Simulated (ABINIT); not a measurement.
## Barium (Im-3m): phonons and their coupling to the electrons

Wanted: the coupling constant λ of Barium (Im-3m) at ambient pressure.

Main program and level: ABINIT 10.8.3; DFT PBE, scalar-relativistic, plane waves, PseudoDojo norm-conserving pseudopotentials.

The database entry behind the starting cell differs from later determinations by our own check (0.1 to 0.3 % short, probably kX units), so it need not match the best structure at ambient conditions.

### Step 1. Set-up

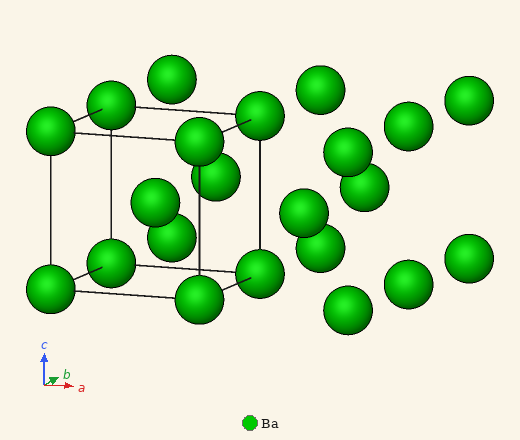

Start, viewed slightly off an axis; barium green. 2×2×1 cells are drawn. This picture shows the conventional cell, with its axes. Some periodic images of atoms are drawn too.

### Step 2. A first look

A first run with smearing and empty bands tells whether the crystal has a gap, which decides between fixed occupations and smearing later on.

The input, probe.abi:

```
# ground state
tolvrs 1.0d-08
prtden 1
prtwf 1

# basis, mesh and filling
ecut 21.5
ngkpt 6 6 6
nshiftk 1
shiftk 0.0 0.0 0.0
istwfk *1
occopt 7
tsmear 0.005
nband 11
nstep 100
diemac 9.0
prtebands 0
prtgsr 0

# cell and atoms
acell 3*1.0 Angstrom
rprim 
    -2.5065 2.5065 2.5065
    2.5065 -2.5065 2.5065
    2.5065 2.5065 -2.5065
ntypat 1
znucl 56
natom 1
typat 1
xred 
    0.0 0.0 0.0
pp_dirpath "./pseudo"
pseudos "Ba.upf"
```

Launch:

```
OMP_NUM_THREADS=1 mpirun -n 4 abinit probe.abi > probe.log
```

Numbers of over 12 decimals in the logs are rounded to 6 here.

probe.abo, the main output file:

```text
[banners, grids, parts of the stress and lines that vanish by symmetry left out]
- input  file    -> probe.abi
- output file    -> probe.abo
- root for input  files -> probei
[...]
Symmetries : space group Im -3 m (#229); Bravais cI (body-center cubic)
[...]
mpw =        2038          nfft =       46656          nkpt =          16
[...]
== DATASET  1 ==================================================================
[...]
cutoff_energies: {ecut:  21.5, pawecutdg:  -1.0, }
[...]
ETOT  1  -28.084384708207    -2.808E+01 1.836E-02 5.686E-01
 ETOT  2  -28.090067452762    -5.683E-03 3.709E-04 5.658E-02
 ETOT  3  -28.090073048323    -5.596E-06 2.288E-04 2.593E-03
 ETOT  4  -28.090073414642    -3.663E-07 1.086E-04 1.243E-04
 ETOT  5  -28.090073430828    -1.619E-08 2.271E-05 2.687E-06
 ETOT  6  -28.090073431299    -4.713E-10 6.258E-05 1.395E-08
 ETOT  7  -28.090073431302    -2.665E-12 3.885E-06 2.732E-10
 At SCF step    7       vres2   =  2.73E-10 < tolvrs=  1.00E-08 =>converged.
[...]
sigma(1 1)= -4.99181237E-06  sigma(3 2)=  0.00000000E+00
  sigma(2 2)= -4.99181237E-06  sigma(3 1)=  0.00000000E+00
  sigma(3 3)= -4.99181237E-06  sigma(2 1)=  0.00000000E+00
[...]
convergence: {deltae: -2.665E-12, res2:  2.732E-10, residm:  3.885E-06, diffor: null, }
etotal    :  -2.80900734E+01
[...]
sigma(1 1)= -4.99181237E-06  sigma(3 2)=  0.00000000E+00
  sigma(2 2)= -4.99181237E-06  sigma(3 1)=  0.00000000E+00
  sigma(3 3)= -4.99181237E-06  sigma(2 1)=  0.00000000E+00
[...]
- sigma(1 1)= -1.46864190E-01  sigma(3 2)=  0.00000000E+00
- sigma(2 2)= -1.46864190E-01  sigma(3 1)=  0.00000000E+00
- sigma(3 3)= -1.46864190E-01  sigma(2 1)=  0.00000000E+00
[...]
fcart     -0.0000000000E+00 -0.0000000000E+00 -0.0000000000E+00
           strten     -4.9918123724E-06 -4.9918123724E-06 -4.9918123724E-06
================================================================================

[key lines of the parts left out:]
pressure_GPa:   1.4686E-01
```

Wall time 3.2 s (4 MPI ranks of Arm Neoverse V2, shared host).

Read from the output:

```yaml
volume_per_atom: 62.99 Å³
pressure: 0.1469 GPa
gap_on_the_k_mesh: 0 eV
```

No gap opens on this mesh, so smearing is kept; the printed pressure holds the stress of the finite basis too.

### Step 3. Relaxing the cell and atoms

The harmonic expansion needs vanishing forces, and a free crystal bears no stress, so cell and atoms are brought to rest. Stress is more sensitive to the basis than forces are: the last 3 Ha under the cutoff are smoothed with ecutsm, and the cutoff is raised above that of the later runs.

The input, relax.abi:

```
# relaxation
ionmov 2
optcell 2
dilatmx 1.08
ntime 40
tolmxf 1.0d-05
tolvrs 1.0d-14
prtwf 0
prtden 0
chksymtnons 0

# basis, mesh and filling
ecut 28.0
ecutsm 3.0
ngkpt 8 8 8
nshiftk 1
shiftk 0.0 0.0 0.0
istwfk *1
occopt 7
tsmear 0.01
nband 11
nstep 100
diemac 1000000.0
prtebands 0
prtgsr 0

# cell and atoms
acell 3*1.0 Angstrom
rprim 
    -2.5065 2.5065 2.5065
    2.5065 -2.5065 2.5065
    2.5065 2.5065 -2.5065
ntypat 1
znucl 56
natom 1
typat 1
xred 
    0.0 0.0 0.0
pp_dirpath "./pseudo"
pseudos "Ba.upf"
```

Launch:

```
OMP_NUM_THREADS=1 mpirun -n 4 abinit relax.abi > relax.log
```

relax.abo, the main output file:

```text
[banners, grids, parts of the stress and lines that vanish by symmetry left out]
- input  file    -> relax.abi
- output file    -> relax.abo
- root for input  files -> relaxi
[...]
Symmetries : space group Im -3 m (#229); Bravais cI (body-center cubic)
[...]
mpw =        3812          nfft =       91125          nkpt =          29
[...]
== DATASET  1 ==================================================================
[...]
cutoff_energies: {ecut:  28.0, pawecutdg:  -1.0, }
[...]
ETOT  1  -28.084114932180    -2.808E+01 3.628E-02 1.016E+00
 ETOT  2  -28.090997422950    -6.882E-03 3.071E-03 1.131E-01
 ETOT  3  -28.091002379115    -4.956E-06 5.633E-04 5.423E-03
 ETOT  4  -28.091002723296    -3.442E-07 3.139E-04 3.995E-04
 ETOT  5  -28.091002746252    -2.296E-08 9.460E-05 8.929E-06
[...]
At SCF step   10       vres2   =  1.43E-15 < tolvrs=  1.00E-14 =>converged.
[...]
sigma(1 1)= -2.71784835E-06  sigma(3 2)=  0.00000000E+00
  sigma(2 2)= -2.71784835E-06  sigma(3 1)=  0.00000000E+00
  sigma(3 3)= -2.71784835E-06  sigma(2 1)=  0.00000000E+00
[...]
convergence: {deltae: -7.425E-13, res2:  1.433E-15, residm:  1.816E-05, diffor: null, }
etotal    :  -2.80910027E+01
[...]
ETOT  1  -28.091002973861    -2.809E+01 5.935E-06 7.497E-04
[...]
At SCF step    8       vres2   =  1.60E-16 < tolvrs=  1.00E-14 =>converged.
[...]
sigma(1 1)= -2.64333873E-06  sigma(3 2)=  0.00000000E+00
  sigma(2 2)= -2.64333873E-06  sigma(3 1)=  0.00000000E+00
  sigma(3 3)= -2.64333873E-06  sigma(2 1)=  0.00000000E+00
[...]
convergence: {deltae:  4.334E-13, res2:  1.604E-16, residm:  1.361E-07, diffor: null, }
etotal    :  -2.80910030E+01
[...]
ETOT  1  -28.090941092654    -2.809E+01 1.035E-06 9.680E-01
[...]
ETOT  8  -28.091007961118     4.405E-13 4.408E-09 2.071E-13
 ETOT  9  -28.091007961119    -9.948E-13 5.405E-09 1.243E-15
 At SCF step    9       vres2   =  1.24E-15 < tolvrs=  1.00E-14 =>converged.
[...]
sigma(1 1)= -1.59932582E-08  sigma(3 2)=  0.00000000E+00
  sigma(2 2)= -1.59932582E-08  sigma(3 1)=  0.00000000E+00
  sigma(3 3)= -1.59932582E-08  sigma(2 1)=  0.00000000E+00
[...]
convergence: {deltae: -9.948E-13, res2:  1.243E-15, residm:  5.405E-09, diffor: null, }
etotal    :  -2.80910080E+01
[...]
At Broyd/MD step   3, gradients are converged :
[...]
sigma(1 1)= -1.59932582E-08  sigma(3 2)=  0.00000000E+00
  sigma(2 2)= -1.59932582E-08  sigma(3 1)=  0.00000000E+00
  sigma(3 3)= -1.59932582E-08  sigma(2 1)=  0.00000000E+00
[...]
- sigma(1 1)= -4.70537903E-04  sigma(3 2)=  0.00000000E+00
- sigma(2 2)= -4.70537903E-04  sigma(3 1)=  0.00000000E+00
- sigma(3 3)= -4.70537903E-04  sigma(2 1)=  0.00000000E+00
[...]
fcart     -0.0000000000E+00 -0.0000000000E+00 -0.0000000000E+00
           strten     -1.5993258248E-08 -1.5993258248E-08 -1.5993258249E-08
================================================================================

[key lines of the parts left out:]
pressure_GPa:   4.7054E-04
Total energy (etotal) [Ha]= -2.80910079611189E+01
```

Wall time 28 s (4 MPI ranks); 1.9 min of CPU time.

Relaxation path:

```
step  energy less that of the first step (eV)  largest force (eV/Å)  volume (Å³)
   1                                   0.0000                0.0000        62.99
   2                                   0.0000                0.0000        63.00
   3                                  -0.0001                0.0000        63.56
```

```
conventional cell, symmetrised  before  after  change
                         a (Å)   5.013  5.028  +0.3 %
                         b (Å)   5.013  5.028  +0.3 %
                         c (Å)   5.013  5.028  +0.3 %
              volume (Å³/atom)   62.99  63.56  +0.9 %
```

Final coordinates:

```xyz
1
Lattice="-2.5140 2.5140 2.5140 2.5140 -2.5140 2.5140 2.5140 2.5140 -2.5140" Properties=species:S:1:pos:R:3 pbc="T T T"
Ba    0.0000    0.0000    0.0000
```

Numbers from this step:

| Property | Result |
| --- | --- |
| volume per atom | 63.56 Å³ |
| pressure | 4.71e-4 GPa |

The volume changes by +0.9 % in this run and stands +0.9 % from the first cell.

### Step 4. Ground state

The response is built on these wavefunctions, so the potential is converged far more tightly than an energy would need. Smearing stays on, as the first look found no gap above 0.3 eV.

The input, gs.abi:

```
# ground state
tolvrs 1.0d-16
prtden 1
prtwf 1

# basis, mesh and filling
ecut 21.5
ngkpt 8 8 8
nshiftk 1
shiftk 0.0 0.0 0.0
istwfk *1
occopt 7
tsmear 0.01
nband 11
nstep 100
diemac 1000000.0
prtebands 0
prtgsr 0

# cell and atoms
acell 3*1.0 Angstrom
rprim 
    -2.514019909 2.514019909 2.514019909
    2.514019909 -2.514019909 2.514019909
    2.514019909 2.514019909 -2.514019909
ntypat 1
znucl 56
natom 1
typat 1
xred 
    0.0 0.0 0.0
pp_dirpath "./pseudo"
pseudos "Ba.upf"
```

Launch:

```
OMP_NUM_THREADS=1 mpirun -n 4 abinit gs.abi > gs.log
```

gs.abo, the main output file:

```text
[banners, grids, parts of the stress and lines that vanish by symmetry left out]
- input  file    -> gs.abi
- output file    -> gs.abo
- root for input  files -> gsi
[...]
Symmetries : space group Im -3 m (#229); Bravais cI (body-center cubic)
[...]
mpw =        2093          nfft =       46656          nkpt =          29
[...]
== DATASET  1 ==================================================================
[...]
cutoff_energies: {ecut:  21.5, pawecutdg:  -1.0, }
[...]
ETOT  1  -28.085346124119    -2.809E+01 2.181E-02 5.713E-01
 ETOT  2  -28.090987154413    -5.641E-03 1.282E-03 6.140E-02
 ETOT  3  -28.090993192042    -6.038E-06 2.511E-04 3.796E-03
 ETOT  4  -28.090993631157    -4.391E-07 1.423E-04 2.221E-04
 ETOT  5  -28.090993657349    -2.619E-08 1.954E-05 4.295E-06
[...]
ETOT 10  -28.090993658046    -3.695E-13 3.541E-06 9.143E-16
 ETOT 11  -28.090993658046    -4.050E-13 5.503E-06 3.677E-18
 At SCF step   11       vres2   =  3.68E-18 < tolvrs=  1.00E-16 =>converged.
[...]
sigma(1 1)=  2.78173819E-07  sigma(3 2)=  0.00000000E+00
  sigma(2 2)=  2.78173819E-07  sigma(3 1)=  0.00000000E+00
  sigma(3 3)=  2.78173819E-07  sigma(2 1)=  0.00000000E+00
[...]
convergence: {deltae: -4.050E-13, res2:  3.677E-18, residm:  5.503E-06, diffor: null, }
etotal    :  -2.80909937E+01
[...]
sigma(1 1)=  2.78173819E-07  sigma(3 2)=  0.00000000E+00
  sigma(2 2)=  2.78173819E-07  sigma(3 1)=  0.00000000E+00
  sigma(3 3)=  2.78173819E-07  sigma(2 1)=  0.00000000E+00
[...]
- sigma(1 1)=  8.18415630E-03  sigma(3 2)=  0.00000000E+00
- sigma(2 2)=  8.18415630E-03  sigma(3 1)=  0.00000000E+00
- sigma(3 3)=  8.18415630E-03  sigma(2 1)=  0.00000000E+00
[...]
fcart     -0.0000000000E+00 -0.0000000000E+00 -0.0000000000E+00
           strten      2.7817381862E-07  2.7817381862E-07  2.7817381862E-07
================================================================================

[key lines of the parts left out:]
pressure_GPa:  -8.1842E-03
```

Run time: 6.2 s. Hardware: 4 MPI ranks.

Numbers from this step:

| Quantity | Value |
| --- | --- |
| pressure | -0.008184 GPa |

The cell stands at -0.0082 GPa, close enough for phonons.

(Continued in part 2 of 5.)

[Host names and launcher messages were left out of these logs when they were recorded.]

[Logs are printed without paths, hosts, clocks, repeated set-up lines and the standing remarks that a program may print on its own settings, such as how far it seeks lower states.]

[Hosts, paths, dates, database ids (printed as entryN), source tags and the programs' standing remarks are cut or masked in the printed files.]
